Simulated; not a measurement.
Run report: Ti$_{4}$HO$_{2}$, geometry relaxation (part 1 of 2)

System: Ti$_{4}$HO$_{2}$ (slab, 7 atoms in the cell).
Method: DFT PBE, scalar-relativistic, plane waves, PAW, no spin polarisation.

The structure derives from an entry of the Crystallography Open Database. The input holds or restrains some coordinates. Forces given for the steps count only the free coordinates. Figures and captions count atoms from 1; the log counts them from 0 in places.

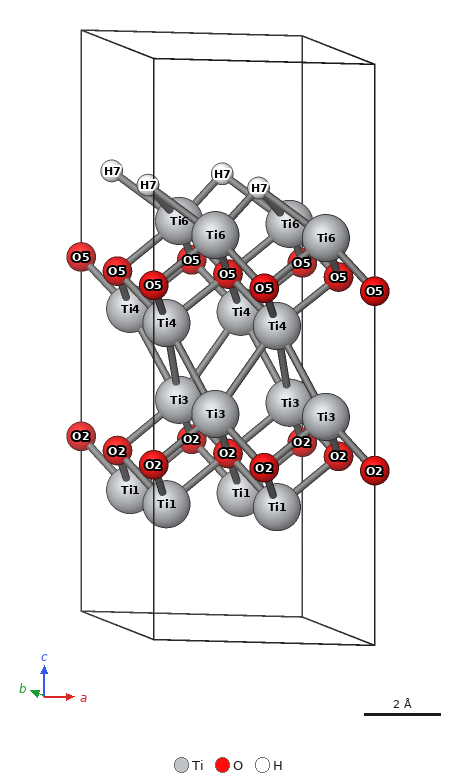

The structure as given in the input (ball-and-stick view of the 2 × 2 repeat of the cell, with the vacuum cut short, seen slightly off an axis; atoms are numbered from 1 in the order of the input). An atom can appear more than once, as a periodic image.

**The input**
```yaml
crystal:
  lattice:
    - [2.9790013126, 0.0, 0.0]
    - [-1.4895006563, 2.5798908146, 0.0]
    - [0.0, 0.0, 22.828330694]
  atoms:
    - { symbol: Ti, position: [0.3333333333, 0.6666666667, 0.1752208715] }
    - { symbol: O, position: [0.0, 0.0, 0.2312435061] }
    - { symbol: Ti, position: [0.6666666667, 0.3333333333, 0.2872661406] }
    - { symbol: Ti, position: [0.3333333333, 0.6666666667, 0.3868389033] }
    - { symbol: O, position: [0.0, 0.0, 0.4408228562] }
    - { symbol: Ti, position: [0.6666666667, 0.3333333333, 0.4962399943] }
    - { symbol: H, position: [1.1666666667, 0.6666666667, 0.5474814842] }
basis:
  ecutwfc: 420
kpoints:
  mp_grid: { grid: [9, 9, 1] }
hamiltonian:
  xc: pbe
scf:
  occupations: { method: gaussian, width: 0.1 }
output:
  forces: true
  eigenvalues: true
  write_density: true
  write_potential: true
  elf: true
  volumetric_format: npy
relax:
  adjacent_minimum: "off"
  f_tol: 0.025
  max_steps: 16
  constraints: [{ sites: [0, 1, 2, 3, 4, 5] }, { sites: [6], fix: xy }]
efield:
  axis: 3
  dipole_correction: true
  ramp_width: 0.04
```

Run as:
```bash
dft run input.yaml --threads 2 --pin off --max-ram 6144MiB --backend cpu --events-out ev --progress --plain --runs-dir out
```

**Output**
```
Engine: dft, x86_64-unknown-linux-gnu
Pseudopotentials: kind: paw
Pseudopotential: Ti, paw, valence charge 12, recommended cutoff 420 eV (normal), Ti.paw
Pseudopotential: O, paw, valence charge 6, recommended cutoff 420 eV (normal), O.paw
Pseudopotential: H, paw, valence charge 1, recommended cutoff 420 eV (normal), H.paw
Functional definition: PBE
  parameter kappa = 0.804
  parameter beta = 0.06672455060314922
  exchange = pbe_x(kappa = kappa, mu = beta*pi^2/3)
  correlation = pbe_c(beta = beta)
Crystal: 7 atoms, lattice volume = 175.447 Å³
Basis set: ecut = 420 eV, 3341 PW (Γ), exchange–correlation on 40×40×320 points (8 copies of the dense FFT grid, shifted against one another)
Bands: 38, of which v1, the nominal top of the filled ones, is band 31 counted from 1 (30 counted from 0)
Symmetry: 1 space group operations
Space group: P1 (ITA 1), of the structure as read, at distance tolerance 5.6e-5 Å
k-points: 41 of 81 (time reversal used)
Non-local potential: Ti, projectors of the file, l = 0: 3, l = 1: 2, l = 2: 3, l = 3: 1
Non-local potential: O, projectors of the file, l = 0: 2, l = 1: 2, l = 2: 1
Non-local potential: H, projectors of the file, l = 0: 2, l = 1: 1
PAW form: soft (Blöchl's): semilocal exchange-correlation on the pseudo side does not see the compensation charge
PAW one-centre angular grid: Ti, 590 points (default); XC on 64 Gauss nodes
PAW one-centre angular grid: O, 110 points (default); XC on 64 Gauss nodes
PAW one-centre angular grid: H, 110 points (default); XC on 64 Gauss nodes
Initial density: superposition of atomic densities (neutral atoms: chi_scale 0, normalization atom), corrected by the library's trained network
Initial wavefunctions: pseudopotential atomic-orbital guess
Functional: x = pbe(κ = 0.804, μ = 0.2195149727645171), c = pbe(β = 0.06672455060314922)
SCF iter   1: F=—  HF=-11153.532434 eV  |F-HF|=—  |Δ(HF+E_count)|=         —  Δρ=2.16e-2  dr2=1.63e1  ethr=1.77e-3  p=0.041 e·Å  D=4.25e-2 V/Å  ΔV_dip=-0.97 eV  dr2_dipole=9.29e0  V_vac-E_F(+/−)=4.15/5.13 eV  ⟨swp⟩=6.8  Hψ=6766  notcnv=0
efield: sawtooth ramp at fractional position 0.8414 (placed from the atoms, in the widest stretch of the axis that holds none; the zero of the levels goes with the place), width 0.0400; the density the first Hamiltonian is built on has a dipole p = 0.041 e·Å; the dipole correction subtracts the counter field D = 4.25e-2 V/Å, which shifts the + side's vacuum level by -0.97 eV against the − side's; the planar-averaged density in the ramp window peaks in size at 9.5e-5 e/Å³
preconditioner: auto → LDOS  [metal: Δε(μ)=0.027 eV  Ē_g=5.521 eV  σ=0.100 eV  W_gap=0.15  n_scr=16 (ndim 8)  ℏωp=14.0 eV  f_vac=0.500  D(μ)=4.98/eV (n_scr^D=16)  β→1.0]
SCF iter   2: F=—  HF=-11153.426267 eV  |F-HF|=—  |Δ(HF+E_count)|=   1.06e-1  Δρ=1.06e-2  dr2=2.32e0  ethr=1.77e-3  p=0.006 e·Å  D=6.13e-3 V/Å  ΔV_dip=-0.14 eV  dr2_dipole=1.03e0  V_vac-E_F(+/−)=4.60/4.74 eV  ⟨swp⟩=2.0  Hψ=2168  notcnv=0  defer=52
SCF iter   3: F=—  HF=-11153.396367 eV  |F-HF|=—  |Δ(HF+E_count)|=   2.99e-2  Δρ=1.41e-3  dr2=6.49e-3  ethr=1.77e-3  p=0.006 e·Å  D=6.24e-3 V/Å  ΔV_dip=-0.14 eV  dr2_dipole=6.25e-4  V_vac-E_F(+/−)=4.58/4.73 eV  ⟨swp⟩=2.1  Hψ=1705  notcnv=0  defer=52
SCF iter   4: F=—  HF=-11153.397644 eV  |F-HF|=—  |Δ(HF+E_count)|=   1.28e-3  Δρ=5.85e-4  dr2=5.04e-4  ethr=1.06e-5  p=0.005 e·Å  D=5.37e-3 V/Å  ΔV_dip=-0.12 eV  dr2_dipole=2.00e-5  V_vac-E_F(+/−)=4.59/4.71 eV  ⟨swp⟩=2.5  Hψ=2242  notcnv=0  defer=51
SCF iter   5: F=—  HF=-11153.397819 eV  |F-HF|=—  |Δ(HF+E_count)|=   1.75e-4  Δρ=3.12e-4  dr2=2.84e-4  ethr=8.26e-7  p=0.005 e·Å  D=5.20e-3 V/Å  ΔV_dip=-0.12 eV  dr2_dipole=3.09e-5  V_vac-E_F(+/−)=4.59/4.71 eV  ⟨swp⟩=2.7  Hψ=2183  notcnv=0  defer=51
SCF iter   6: F=—  HF=-11153.397845 eV  |F-HF|=—  |Δ(HF+E_count)|=   2.58e-5  Δρ=1.04e-4  dr2=2.87e-5  ethr=4.65e-7  p=0.005 e·Å  D=5.11e-3 V/Å  ΔV_dip=-0.12 eV  dr2_dipole=3.56e-7  V_vac-E_F(+/−)=4.59/4.71 eV  ⟨swp⟩=2.0  Hψ=1929  notcnv=0  defer=51
SCF iter   7: F=-11153.397853 eV  HF=-11153.397857 eV  |F-HF|=4.56e-6  |Δ(HF+E_count)|=   1.25e-5  Δρ=4.58e-5  dr2=7.34e-6  ethr=2.56e-8  p=0.005 e·Å  D=5.03e-3 V/Å  ΔV_dip=-0.11 eV  dr2_dipole=1.21e-6  V_vac-E_F(+/−)=4.59/4.71 eV  ⟨swp⟩=23.8  Hψ=17239  notcnv=0
SCF 1 converged in 7 iterations: F = -11153.397853 eV  dr2 = 7.34e-6
  greatest PAW one-centre occupation: 0.999 electrons in one spin orbital (limit 2), on the Ti atom at site 2 (counted from 0), in its partial waves of l = 0
relax step   1: F+E_penalty+E_count = -11153.39785256 eV  Δ(F+E_penalty+E_count) = +0.000e0 eV  max|allowed force component| = 6.889e-2 eV/Å  Δτ_max = 0.0000 Å  (7 SCF iters, dr2 threshold 1.56e-5 eV, accepted)
Initial density: handed on by an earlier stage of this run
Initial wavefunctions: those handed on with the density
iter 1 solved again at ethr=6.44e-6 eV; its pass at ethr=3.10e-3 eV (dr2=3.93e-3 eV) is discarded
SCF iter   1: F=—  HF=-11153.398428 eV  |F-HF|=—  |Δ(HF+E_count)|=         —  Δρ=6.77e-4  dr2=3.97e-3  ethr=6.44e-6  p=0.005 e·Å  D=5.03e-3 V/Å  ΔV_dip=-0.11 eV  dr2_dipole=1.49e-3  V_vac-E_F(+/−)=4.59/4.71 eV  ⟨swp⟩=1.5  Hψ=4120  notcnv=0
efield: sawtooth ramp at fractional position 0.8414 (handed on by an earlier solve), width 0.0400; the density the first Hamiltonian is built on has a dipole p = 0.005 e·Å; the dipole correction subtracts the counter field D = 5.03e-3 V/Å, which shifts the + side's vacuum level by -0.11 eV against the − side's; the planar-averaged density in the ramp window peaks in size at 5.0e-6 e/Å³
preconditioner: auto → LDOS  [metal: Δε(μ)=0.001 eV  Ē_g=7.737 eV  σ=0.100 eV  W_gap=0.01  n_scr=16 (ndim 8)  ℏωp=15.1 eV  f_vac=0.501  D(μ)=7.24/eV (n_scr^D=72)  β→1.0]
SCF iter   2: F=—  HF=-11153.398255 eV  |F-HF|=—  |Δ(HF+E_count)|=   1.73e-4  Δρ=1.56e-4  dr2=8.76e-5  ethr=6.44e-6  p=0.006 e·Å  D=6.44e-3 V/Å  ΔV_dip=-0.15 eV  dr2_dipole=3.45e-5  V_vac-E_F(+/−)=4.56/4.71 eV  ⟨swp⟩=2.0  Hψ=1567  notcnv=0
SCF iter   3: F=—  HF=-11153.398259 eV  |F-HF|=—  |Δ(HF+E_count)|=   3.18e-6  Δρ=8.34e-5  dr2=1.41e-5  ethr=1.44e-7  p=0.006 e·Å  D=6.17e-3 V/Å  ΔV_dip=-0.14 eV  dr2_dipole=5.23e-7  V_vac-E_F(+/−)=4.57/4.71 eV  ⟨swp⟩=2.9  Hψ=2824  notcnv=0
SCF iter   4: F=—  HF=-11153.398256 eV  |F-HF|=—  |Δ(HF+E_count)|=   2.29e-6  Δρ=2.02e-5  dr2=2.65e-6  ethr=2.32e-8  p=0.006 e·Å  D=6.27e-3 V/Å  ΔV_dip=-0.14 eV  dr2_dipole=6.22e-7  V_vac-E_F(+/−)=4.56/4.71 eV  ⟨swp⟩=2.1  Hψ=2749  notcnv=0
SCF iter   5: F=—  HF=-11153.398257 eV  |F-HF|=—  |Δ(HF+E_count)|=   3.28e-7  Δρ=9.18e-6  dr2=3.03e-7  ethr=4.35e-9  p=0.006 e·Å  D=6.28e-3 V/Å  ΔV_dip=-0.14 eV  dr2_dipole=5.25e-9  V_vac-E_F(+/−)=4.56/4.71 eV  ⟨swp⟩=2.0  Hψ=1752  notcnv=0
SCF iter   6: F=-11153.398257 eV  HF=-11153.398257 eV  |F-HF|=2.51e-8  |Δ(HF+E_count)|=   2.46e-8  Δρ=2.06e-6  dr2=7.67e-9  ethr=1.64e-10  p=0.006 e·Å  D=6.29e-3 V/Å  ΔV_dip=-0.14 eV  dr2_dipole=4.48e-11  V_vac-E_F(+/−)=4.56/4.71 eV  ⟨swp⟩=16.2  Hψ=12204  notcnv=0
SCF 2 converged in 6 iterations: F = -11153.398257 eV  dr2 = 7.67e-9
relax step   2: F+E_penalty+E_count = -11153.39825669 eV  Δ(F+E_penalty+E_count) = -4.041e-4 eV  max|allowed force component| = 2.392e-2 eV/Å  Δτ_max = 0.0176 Å  (6 SCF iters, accepted)
```

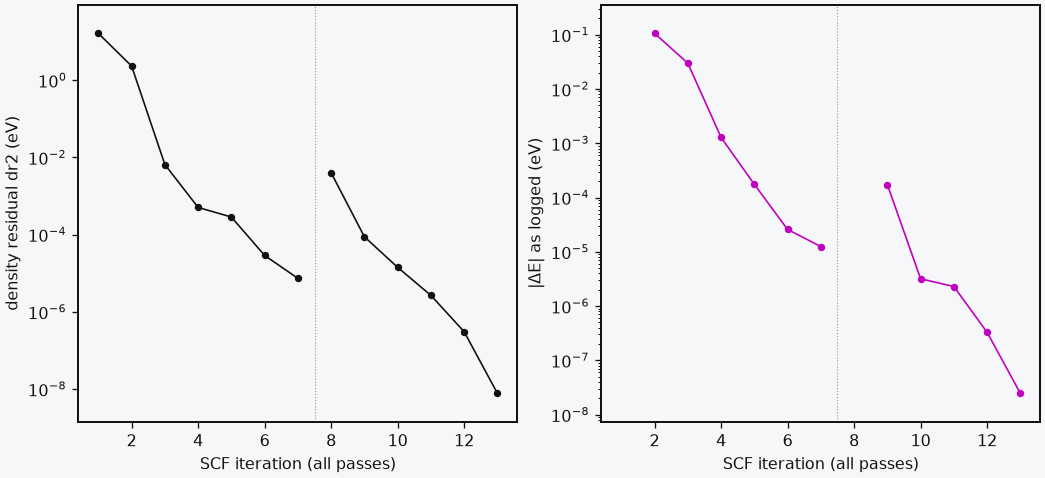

Convergence of the self-consistent field: density residual dr2 and size of the energy change against the SCF iteration. The dotted lines part the SCF passes of the relaxation: geometry steps, rejected trials and re-solves on a re-selected basis. The passes take 7 and 6 iterations.

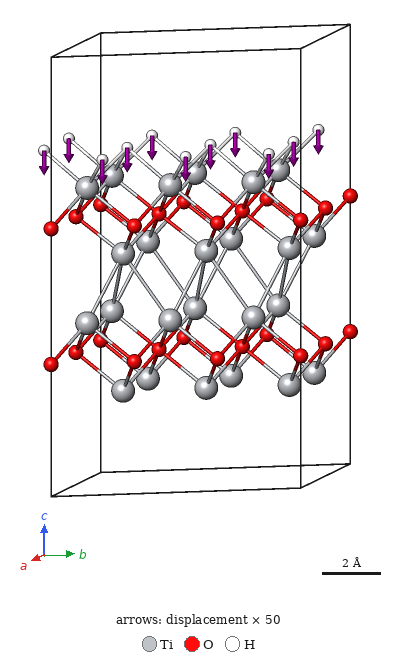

The starting structure with the displacements as pink arrows, magnified 50 times (ball-and-stick view of the 2 × 3 repeat of the cell, with the vacuum cut short, with bonded neighbours outside it, seen slightly off an axis). Over 1 geometry step the energy falls by 0.4 meV per cell of the calculation. The largest force component goes from 0.069 to 0.024 eV/Å. The largest move is that of H7, 0.018 Å. O and Ti stay in place. The lattice vectors keep their values. Among the contacts that change: Ti6–H7 1.759 → 1.747 Å. (Atoms are counted from 1 in the order of the input.)

Timing: the PBE relaxation behind this (7 atoms in its input) needed 9 s (wall time) on 2 threads of AMD EPYC 9R45 (Zen 5), with a peak memory of 0.6 GiB. The host was shared, so the time is rough. The program was a development build.
